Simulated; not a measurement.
# H₂Br (doublet): one geometry, many settings at distance Br1–H2 along a hydrogen transfer = 2.058 Å

What do other methods and options give for H₂Br (doublet) at this geometry, and how long do they take?

The runs use an electronic-structure code, Gaussian basis; the settings change from run to run.

9 further runs of the same task are left out: 7 that didn't finish, 2 set aside as unsound or not needed.

**1. The system**

The geometry derives from fragments relaxed apart (PBE0/def2-TZVP) and kept rigid, so it is no stationary point. A hydrogen atom is moved between rigid fragments. No spin-orbit coupling is included. The filled d shell of Br may be among the frozen orbitals whatever the setting's name suggests; the logs give the count.

3 atoms, charge 0, spin multiplicity 2.

Atoms are counted from 1 here; the program's logs count them from 0.

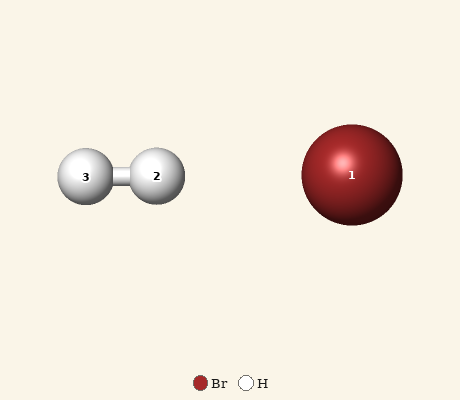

The structure; bromine red, hydrogen white; atoms are numbered from 1 in the order of the file.

**2. NEVPT2(5,5)/6-31G**

Contents of in.yaml:

```yaml
crystal:
  periodic: [false, false, false]
  atoms:
    - {symbol: Br, position_ang: [0.000000, 0.000000, -1.620333]}
    - {symbol: H, position_ang: [0.000000, 0.000000, 0.437667]}
    - {symbol: H, position_ang: [0.000000, 0.000000, 1.182667]}
basis:
  gaussian: {orbitals: 6-31G}
magnetization: {spin_polarized: false, initial_magnetization: 1}
correlation: {method: sc_nevpt2, electrons: valence, active_space: {window: {electrons: 5, orbitals: 5}}}
```

On the command line:

```sh
$ dft run in.yaml --threads 1 --pin off --events-out ev --progress --plain --max-ram 2393MiB
```

Output:

```text
Functional definition: HF
  name "HF"
  cite "Fock, Z. Phys. 61, 126 (1930) doi:10.1007/BF01340294"
  parent pbe
  exchange = exact_x
  correlation = 0
326 factors; integrals over basis functions are off by at most 1.1e-3 eV
mean field evaluation 1: about -70018.3418 eV, gradient 7.1e0 eV
mean field evaluation 2: about -70018.3416 eV, gradient 7.1e0 eV
mean field evaluation 4: about -70019.0118 eV, gradient 1.0e0 eV
mean field evaluation 8: about -70019.0205 eV, gradient 1.8e-5 eV
mean field evaluation 16: about -70018.6961 eV, gradient 2.0e-4 eV
mean field evaluation 32: about -70018.8459 eV, gradient 2.1e0 eV
mean field -70019.02051218 eV, -2573.1515432260 hartree, gradient 1.6e-6 eV, S^2 0.750000; 7 other end points of the search recorded, 0 dependent functions left out
reference -70019.02051218 eV, -2573.1515432260 hartree; 19, 18 occupied and 14, 15 virtual orbitals, 326 factors
state -70019.65012875 eV, -2573.1746812080 hartree
state -70019.65012875 eV, -2573.1746812080 hartree; corrected -70024.10325895 eV, -2573.3383307244 hartree
state -70019.27523662 eV, -2573.1609041765 hartree
state -70019.27523662 eV, -2573.1609041765 hartree; corrected -70023.97579084 eV, -2573.3336463580 hartree
state -70019.65012875 eV, -2573.1746812080 hartree; corrected -70024.10325895 eV, -2573.3383307244 hartree
Total energy: -70024.10325895 eV, -2573.3383307244 hartree
```

Wall time 4 s (1 thread of Arm Neoverse N1, shared host).

From the report: 100 determinants; active occupations 2.00, 1.98, 1.00, 0.02, 0.00.

**3. MP2 on ROHF/6-31G**

Changes to in.yaml since step 2:

```diff
@@ -9,2 +9,2 @@
 magnetization: {spin_polarized: false, initial_magnetization: 1}
-correlation: {method: sc_nevpt2, electrons: valence, active_space: {window: {electrons: 5, orbitals: 5}}}
+correlation: {method: mp2, electrons: all}
```

Same command.

Output:

```text
Functional definition: HF
  name "HF"
  cite "Fock, Z. Phys. 61, 126 (1930) doi:10.1007/BF01340294"
  parent pbe
  exchange = exact_x
  correlation = 0
326 factors; integrals over basis functions are off by at most 1.1e-3 eV
mean field evaluation 1: about -70018.3418 eV, gradient 7.1e0 eV
mean field evaluation 2: about -70018.3416 eV, gradient 7.1e0 eV
mean field evaluation 4: about -70019.0118 eV, gradient 1.0e0 eV
mean field evaluation 8: about -70019.0205 eV, gradient 1.8e-5 eV
mean field evaluation 16: about -70018.6961 eV, gradient 2.0e-4 eV
mean field evaluation 32: about -70018.8459 eV, gradient 2.1e0 eV
mean field -70019.02051218 eV, -2573.1515432260 hartree, gradient 1.6e-6 eV, S^2 0.750000; 7 other end points of the search recorded, 0 dependent functions left out
mean field evaluation 64: about -70018.8421 eV, gradient 2.7e0 eV
reference -70019.02051218 eV, -2573.1515432260 hartree; 19, 18 occupied and 14, 15 virtual orbitals, 326 factors
second order -6.26761744 eV of doubles, -0.02607211 eV of singles
Total energy: -70025.31420173 eV, -2573.3828320508 hartree
```

Wall time 1.6 s (1 thread of Arm Neoverse N1, shared host).

**4. CCSD(T) on ROHF/aug-cc-pVDZ**

Changes to in.yaml since step 3:

```diff
@@ -7,4 +7,5 @@
 basis:
-  gaussian: {orbitals: 6-31G}
+  gaussian: {orbitals: aug-cc-pVDZ}
 magnetization: {spin_polarized: false, initial_magnetization: 1}
-correlation: {method: mp2, electrons: all}
+correlation: {method: ccsd_t, electrons: outside_noble_gas}
+scf: {lower_state_search: off}
```

The command is unchanged.

Output, shortened:

```text
Functional definition: HF
  name "HF"
  cite "Fock, Z. Phys. 61, 126 (1930) doi:10.1007/BF01340294"
  parent pbe
[...]
559 factors; integrals over basis functions are off by at most 9.2e-4 eV
[...]
mean field -70028.00829073 eV, -2573.4818379953 hartree, gradient 1.6e-6 eV, S^2 0.750000; 0 other end points of the search recorded, 0 dependent functions left out
14 core orbitals not correlated: weight in the atoms' cores, before any rotation towards them, 1.000 or more for the frozen orbitals, at most 0.000 for the correlated occupied ones
reference -70028.00829073 eV, -2573.4818379953 hartree; 5, 4 occupied and 35, 36 virtual orbitals, 559 factors
second order -3.64705926 eV of doubles, -0.07140653 eV of singles
cycle   1  -4.18872365 eV  change   -4.7e-1 eV  update   4.5e-2
[...]
cycle   9  -4.33674035 eV  change    1.7e-6 eV  update   8.0e-6
perturbative correction -0.06896929 eV, -0.0025345748 hartree
Total energy: -70032.41400037 eV, -2573.6437448384 hartree
Checks for a lower state left out: stability, starts, cluster_reference, orbital_swaps, neighbouring_geometries, increment
```

Run time: 1.8 s. Hardware: 1 thread of Arm Neoverse N1, shared host.

From the report: correlation -4.4057 eV; T1 0.016; largest double amplitude 0.03.

**5. BCCD(T)/cc-pVDZ**

Contents of in.yaml:

```yaml
crystal:
  periodic: [false, false, false]
  atoms:
    - {symbol: Br, position_ang: [0.000000, 0.000000, -1.620333]}
    - {symbol: H, position_ang: [0.000000, 0.000000, 0.437667]}
    - {symbol: H, position_ang: [0.000000, 0.000000, 1.182667]}
basis:
  gaussian: {orbitals: cc-pVDZ}
magnetization: {spin_polarized: true, initial_magnetization: 1}
hamiltonian: {xc: {name: PBE}}
correlation: {method: bccd_t, electrons: outside_noble_gas}
accuracy: high
scf: {omitted_lower_state_checks: [cluster_reference]}
output: {forces: true}
```

Same command.

Output, shortened:

```text
Functional definition: PBE
  name "PBE"
  cite "Perdew, Burke & Ernzerhof, Phys. Rev. Lett. 77, 3865 (1996) doi:10.1103/PhysRevLett.77.3865"
  parent pbe
[...]
631 factors; integrals over basis functions are off by at most 4.9e-9 eV
[...]
mean field -70065.33244477 eV, -2574.8534753573 hartree, gradient 2.6e-8 eV, S^2 0.751723; 7 other end points of the search recorded, 0 dependent functions left out
14 core orbitals not correlated: weight in the atoms' cores, before any rotation towards them, 1.000 or more for the frozen orbitals, at most 0.000 for the correlated occupied ones
reference -70027.61247150 eV, -2573.4672919071 hartree; 5, 4 occupied and 18, 19 virtual orbitals, 631 factors
second order -3.49384176 eV of doubles, -0.18703313 eV of singles
cycle   1  -4.10255501 eV  change   -4.2e-1 eV  update   4.0e-2
[...]
cycle  20  -4.22745178 eV  change   1.9e-10 eV  update  4.2e-10
perturbative correction -0.03521565 eV, -0.0012941513 hartree
[...]
Total energy: -70031.87513893 eV, -2573.6239420458 hartree
Atom 0 at     0.000000     0.000000    -1.620333 Å, force    -0.000000    -0.000000    -0.670746 eV/Å
Atom 1 at     0.000000     0.000000     0.437667 Å, force    -0.000000    -0.000000    -0.311037 eV/Å
Atom 2 at     0.000000     0.000000     1.182667 Å, force    -0.000000    -0.000000     0.981782 eV/Å
Dipole moment:     0.000000     0.000000     0.083918 e Å
Checks for a lower state left out: cluster_reference
```

Run time: 16 s. Hardware: 1 thread of Arm Neoverse N1, shared host.

From the report: ⟨S²⟩ of the determinant 0.752 (pure doublet: 0.75); correlation -4.2627 eV; largest double amplitude 0.04.

**6. The runs in one table**

```csv
level,correlated,functions,energy (eV),time
"NEVPT2(5,5)/6-31G",valence,33,-70024.1033,4 s
MP2 on ROHF/6-31G,all,33,-70025.3142,1.6 s
CCSD(T) on ROHF/aug-cc-pVDZ,outside noble gas,54,-70032.4140,1.8 s
BCCD(T)/cc-pVDZ (on PBE orbitals),outside noble gas,37,-70031.8751,16 s
```

**7. Outcome**

| quantity | value |
| --- | --- |
| runs | 4 |
| quickest | MP2 on ROHF/6-31G, 1.6 s |
| slowest | BCCD(T)/cc-pVDZ (on PBE orbitals), 16 s |

What this shows: Total energies in different bases, with other cores or another treatment of relativity can't be set against each other. BCCD(T)/cc-pVDZ (on PBE orbitals) took 10 times as long as MP2 on ROHF/6-31G; the jobs differ in more than the method.
